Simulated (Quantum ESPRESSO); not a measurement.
System: KF, space group Fm-3m.

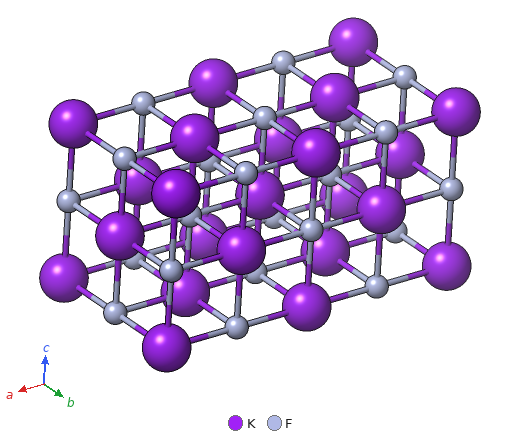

The structure (potassium purple, fluorine light blue). 2×1×1 conventional cells are drawn. Some periodic images of atoms are drawn too.

Symmetry: Fm-3m, No. 225, cubic system. Conventional cell: a = 5.244 Å, b = 5.244 Å, c = 5.244 Å, α = 90.00°, β = 90.00°, γ = 90.00°. Nearest to K lie 6 F at 2.62 Å. Nearest to F lie 6 K at 2.62 Å. Farther neighbours and most contacts between anions are not listed.

```
K F
1.0
     0.00000    2.62194    2.62194
     2.62194    0.00000    2.62194
     2.62194    2.62194    0.00000
K F
1 1
Direct
  0.00000 0.00000 0.00000
  0.50000 0.50000 0.50000
```

Computed with Quantum ESPRESSO 7.5: DFT LDA, scalar-relativistic, plane waves, GBRV ultrasoft pseudopotentials. Settings: cutoff 45 Ry, 8×8×8 k-mesh, fixed occupations, response threshold 1.00e-18, field response on, q point (0, 0, 0). Too few volumes were finished for a free-energy fit, so no expansion is given.

Predict the Born charge (rows field, columns displacement), before the sum rule.

Neutrality makes the Born charges add up to zero, which they do to 0.01 e. The most electronegative element, F, alone carries negative charge. Mean Born charge (rows field, columns displacement), before the sum rule: K1 1.14, F2 -1.14 e.

Born charge (rows field, columns displacement), before the sum rule (e), principal values of the symmetric part by kind of site:

```csv
atom,atoms with these values,low,middle,high,mean
K1,1,1.14,1.14,1.14,1.14
F2,1,-1.14,-1.14,-1.14,-1.14
```

In full for F2:

```
-1.14  0.00  0.00
 0.00 -1.14  0.00
 0.00  0.00 -1.14
```

Measured cost of this study's runs, whether or not they are used above (LDA, KF, cutoff 45 Ry), on shared hosts:

| program | run | atoms | k-mesh | supercell | hardware | runs | wall time |
| --- | --- | --- | --- | --- | --- | --- | --- |
| Quantum ESPRESSO's pw.x | SCF | 2 | 6×6×6 | – | 8 MPI ranks of Intel Xeon at 2.70GHz | 1 | 3.5 s |
| Quantum ESPRESSO's pw.x | cell relaxation | 2 | 8×8×8 | – | 8 MPI ranks of Intel Xeon at 2.70GHz | 1 | 15 s |
| Quantum ESPRESSO's pw.x | SCF | 2 | 8×8×8 | – | 8 MPI ranks of Intel Xeon at 2.70GHz | 6 | 3.1 to 4.1 s each |
| Quantum ESPRESSO's ph.x | phonons by linear response | 2 | 8×8×8 | – | 8 MPI ranks of Intel Xeon at 2.70GHz | 6 | 22 to 29 s each |
| Quantum ESPRESSO's pw.x | SCF | 54 in the unit cell | 2×2×2 | 3×3×3 | 4 MPI ranks of Intel Xeon at 2.70GHz | 4 | 22 to 24 min each |

Each time is that of one step. Some steps read the files of earlier runs, which need not all be listed here.

[Logs are printed without paths, hosts, clocks, repeated set-up lines and the standing remarks that a program may print on its own settings, such as how far it seeks lower states.]

[Hosts, paths, dates, database ids (printed as entryN), source tags and the programs' standing remarks are cut or masked in the printed files.]

[A step with changed settings may run another functional than the one named; its input shows which.]
